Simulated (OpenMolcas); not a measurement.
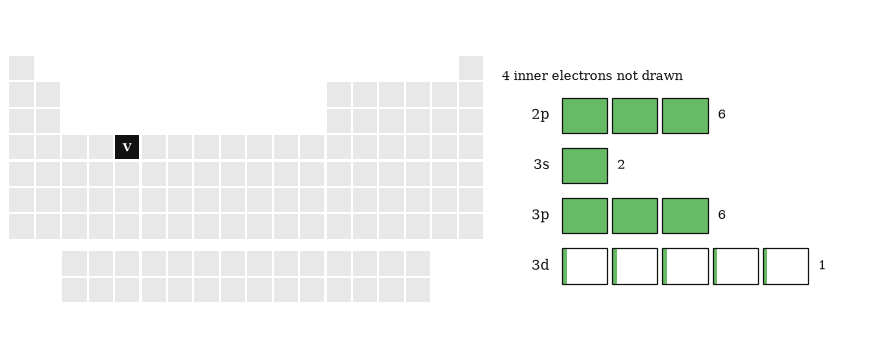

Fig. 1: Left, the place of vanadium in the periodic table; right, the outer shells of the leading configuration of the lowest level: a box for each of the 2l + 1 orbitals, shaded by the share of the shell that is filled, with the electron count at the right.

## Multiconfigurational calculation, with input and output: V⁴⁺

V⁴⁺, among 6 point charges of −1.5 e at 1.96 Å, trigonal prism (D3h), axial distortion 1.09, whose field is part of the energies. Computed at this level: state-averaged CASSCF, active space 1 electron in the shell 3d, basis ANO-RCC-VDZP, DKH2 scalar Hamiltonian, spin-orbit coupling by RASSI with atomic mean-field integrals (OpenMolcas).

## Results in brief

- outcome: converged
- energy of the lowest spin-free term: −954.41164 hartree
- energy of the lowest spin-orbit level: −954.41183 hartree
- largest spread among components of a term: 0.0 cm⁻¹
- hardware: 1 thread of AMD EPYC (Zen 5), 450 GiB of memory available, shared host
- wall time: 1.2 s

## Remarks

Caveats: point charges lack covalency, field too small at true ligand charges.

## The input
```
&GATEWAY
Coord
1

V 0.0 0.0 0.0
Basis=ANO-RCC-VDZP
Group=NoSym
NoMove
AngMom=0.0 0.0 0.0
AMFI
XField
6 Angstrom 0
1.575946 0.000000 1.165330 -1.500000
-0.787973 1.364809 1.165330 -1.500000
-0.787973 -1.364809 1.165330 -1.500000
1.575946 0.000000 -1.165330 -1.500000
-0.787973 1.364809 -1.165330 -1.500000
-0.787973 -1.364809 -1.165330 -1.500000
&SEWARD
&RASSCF
FileOrb=start.orb
Symmetry=1
Spin=2
nActEl=1 0 0
Inactive=9
Ras2=5
CIRoot=5 5 1
SDav=5
CIMx=300
Iter=120 100
PrWF=0.3
OrbListing=Nothing
MaxOrb=0
>>> COPY $Project.JobIph JOB001
&RASSI
NrOfJobIphs=1 5
1 2 3 4 5
IphNames
JOB001
EJob
SpinOrbit
DIPRint=1.0
SOCoupling=1000.0
Subsets=2
Property=9
'ANGMOM' 1 'ANGMOM' 2 'ANGMOM' 3 'MLTPL  1' 1 'MLTPL  1' 2 'MLTPL  1' 3
'AMFI' 1 'AMFI' 2 'AMFI' 3
SOProperty=3
'ANGMOM' 1 'ANGMOM' 2 'ANGMOM' 3
```

The file start.orb holds starting orbitals from an earlier step. A driver script formed the levels outside the program, from RASSI's spin-orbit matrix and the active-space energies, averaged over the components of each term or state.

Command:
```bash
OMP_NUM_THREADS=1 MOLCAS_MEM=1689 MOLCAS_PROJECT=a pymolcas a.inp > a.log  # once for each step of the input, in one work folder
```

## Log (extracts)
```
--- SEWARD ---
Basis set label: V.ANO-RCC...5S4P2D1F.

      Electronic valence basis set:
      ------------------
      Associated Effective Charge  23.000000 au
      Associated Actual Charge     23.000000 au
      Nuclear Model: Point charge

      Shell  nPrim  nBasis  Cartesian Spherical Contaminant
         s      21       5        X
         p      15       4        X
         d      10       2                 X
         f       6       1                 X
                  Relativistic Douglas-Kroll-Hess integrals:
                    - DKH order of Hamiltonian: 2
                    - DKH order of Properties : 0
                  Atomic mean-field integrals
--- RASSCF ---
Wave function specifications:
      -----------------------------

      Number of closed shell electrons          18
      Number of electrons in active shells       1
      Max number of holes in RAS1 space          0
      Max nr of electrons in RAS3 space          0
      Number of inactive orbitals                9
      Number of active orbitals                  5
      Number of secondary orbitals              20
      Spin quantum number                      0.5
      State symmetry                             1
Orbital specifications:
      -----------------------

      Symmetry species                           1
                                                 a
      Frozen orbitals                            0
      Inactive orbitals                          9
      Active orbitals                            5
      RAS1 orbitals                              0
      RAS2 orbitals                              5
      RAS3 orbitals                              0
      Secondary orbitals                        20
      Deleted orbitals                           0
      Number of basis functions                 34
      Number of CSFs                             5
      Number of root(s) required                 5
      Iter CI   SX   CI       RASSCF       Energy    max ROT     max BLB   max BLB  Level Ln srch  Step   QN
          iter iter root      energy       change     param      element    value   shift minimum  type update
 Nr of preliminary CI iterations:   1
        1   1    7    0  -954.13481265    0.00E+00  -2.96E-01*   9  22 1 -5.32E-01*  0.26   0.00    SX    NO
        2   1    7    0  -954.40552104   -2.71E-01*  1.73E-02    4  21 1 -4.95E-02*  0.39   0.00    SX    NO
        3   1    6    0  -954.40732569   -1.80E-03* -2.84E-03    8  21 1  5.74E-03*  0.39   0.00    SX    NO
        4   1    5    0  -954.40736851   -4.28E-05* -2.76E-04    8  10 1 -1.21E-03*  0.39   0.00    SX    NO
        5   1    4    0  -954.40737050   -1.99E-06* -1.62E-04    8  10 1 -5.32E-04*  0.39   1.39    QN   YES
        6   1    4    0  -954.40737074   -2.42E-07* -2.89E-05    7  14 1  9.62E-05   0.39   1.09    QN   YES
        7   1    4    0  -954.40737075   -9.30E-09   1.31E-05    9  19 1 -2.44E-05   0.39   1.31    QN   YES
      Convergence after  7 iterations
        8   1    4    0  -954.40737075   -8.20E-10   1.31E-05    9  19 1 -1.98E-06   0.39   1.31    QN   YES
      Natural orbitals and occupation numbers for root  1
      sym 1:   0.000000   0.000000   1.000000   0.000000  -0.000000
      Natural orbitals and occupation numbers for root  2
      sym 1:   0.000000   0.000000  -0.000000   0.000000   1.000000
      Natural orbitals and occupation numbers for root  3
      sym 1:   1.000000   0.000000   0.000000   0.000000  -0.000000
::    RASSCF root number  1 Total energy:   -954.41163739
::    RASSCF root number  2 Total energy:   -954.41057162
::    RASSCF root number  3 Total energy:   -954.41057162
::    RASSCF root number  4 Total energy:   -954.40203656
::    RASSCF root number  5 Total energy:   -954.40203656
--- RASSI ---
SPIN-FREE ENERGIES:
  (Shifted by EMIN (a.u.) =       -954.4116373909)

 SF State       Relative EMIN(au)   Rel lowest level(eV)    D:o, cm**(-1)      L_eff

     1             0.0000000000        0.0000000000              0.0000         2.0
     2             0.0010657705        0.0290010932            233.9096         2.0
     3             0.0010657726        0.0290011490            233.9100         2.0
     4             0.0096008311        0.2612519228           2107.1389         2.0
     5             0.0096008324        0.2612519599           2107.1392         2.0
     Dipole printing threshold changed to   1.00000000E+00

++ Dipole transition strengths (spin-free states):
   -----------------------------------------------
     for osc. strength at least  1.00000000E+00

  ( Max oscillator strength is only    7.2005102326675119E-008 )
--
Eigenvalues of complex Hamiltonian:
   -----------------------------------
  (Shifted by EMIN (a.u.) =       -954.4116373909)

 SO State       Relative EMIN(au)   Rel lowest level(eV)    D:o, cm**(-1)     J-value

     1            -0.0001909645        0.0000000000              0.0000         2.0
     2            -0.0001909645        0.0000000000              0.0000         2.0
     3            -0.0001260440        0.0017665768             14.2484         1.0
     4            -0.0001260440        0.0017665768             14.2484         1.0
     5             0.0021426373        0.0635005416            512.1664         1.2
     6             0.0021426373        0.0635005416            512.1664         1.2
     7             0.0092453901        0.2567762900           2071.0404         2.0
     8             0.0092453901        0.2567762900           2071.0404         2.0
     9             0.0102621878        0.2844447648           2294.2017         2.0
    10             0.0102621878        0.2844447648           2294.2017         2.0
Weights of the five most important spin-orbit-free states for each spin-orbit state.

 SO State  Total energy (au)           Spin-free states, spin, and weights
 -------------------------------------------------------------------------------------------------------
    1        -0.000191       1 0.5  0.9798    4 0.5  0.0101    5 0.5  0.0101    3 0.5  0.0000    2 0.5  0.0000
    2        -0.000191       1 0.5  0.9798    4 0.5  0.0101    5 0.5  0.0101    3 0.5  0.0000    2 0.5  0.0000
    3        -0.000126       2 0.5  0.4945    3 0.5  0.4945    5 0.5  0.0055    4 0.5  0.0055    1 0.5  0.0000
    4        -0.000126       2 0.5  0.4945    3 0.5  0.4945    5 0.5  0.0055    4 0.5  0.0055    1 0.5  0.0000
    5         0.002143       3 0.5  0.5000    2 0.5  0.5000    1 0.5  0.0000    4 0.5  0.0000    5 0.5  0.0000
    6         0.002143       3 0.5  0.5000    2 0.5  0.5000    1 0.5  0.0000    4 0.5  0.0000    5 0.5  0.0000
    7         0.009245       4 0.5  0.4899    5 0.5  0.4899    1 0.5  0.0202    2 0.5  0.0000    3 0.5  0.0000
    8         0.009245       4 0.5  0.4899    5 0.5  0.4899    1 0.5  0.0202    2 0.5  0.0000    3 0.5  0.0000
    9         0.010262       5 0.5  0.4945    4 0.5  0.4945    3 0.5  0.0055    2 0.5  0.0055    1 0.5  0.0000
   10         0.010262       5 0.5  0.4945    4 0.5  0.4945    3 0.5  0.0055    2 0.5  0.0055    1 0.5  0.0000
 -------------------------------------------------------------------------------------------------------
```

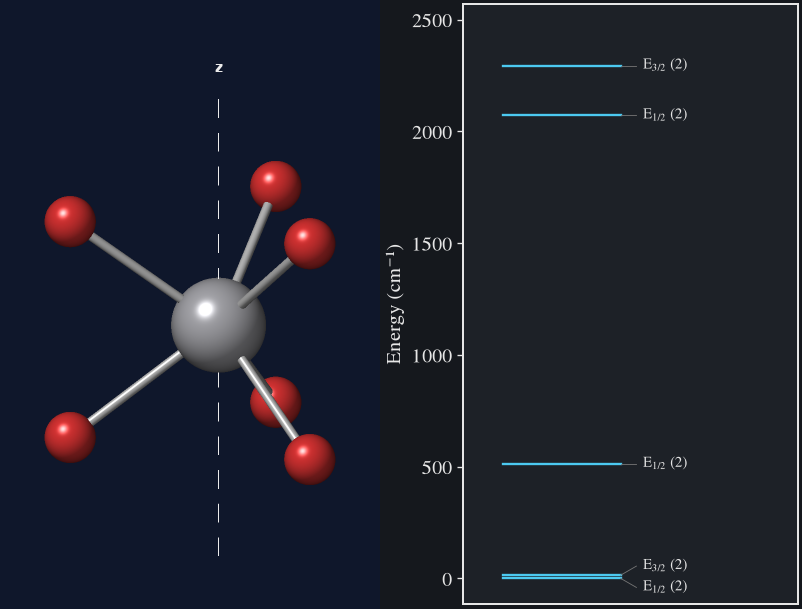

Fig. 2: V⁴⁺ (3d) among 6 point charges of −1.5 e at 1.96 Å, arranged as: trigonal prism (D3h), axial distortion 1.09, with its levels. Labels give the representation in O, Td, D4 or D3 as the site allows (double group for half-integer spin) where it could be assigned and, in brackets, the degeneracy; spin-free states, where drawn, share the zero of the spin-orbit levels. The ground level is E₁/₂, a Kramers doublet, 100 % from states of spin multiplicity 2. Its principal g values are 1.27, 1.27 and 1.96. The next level lies at 14 cm⁻¹ (E₃/₂).
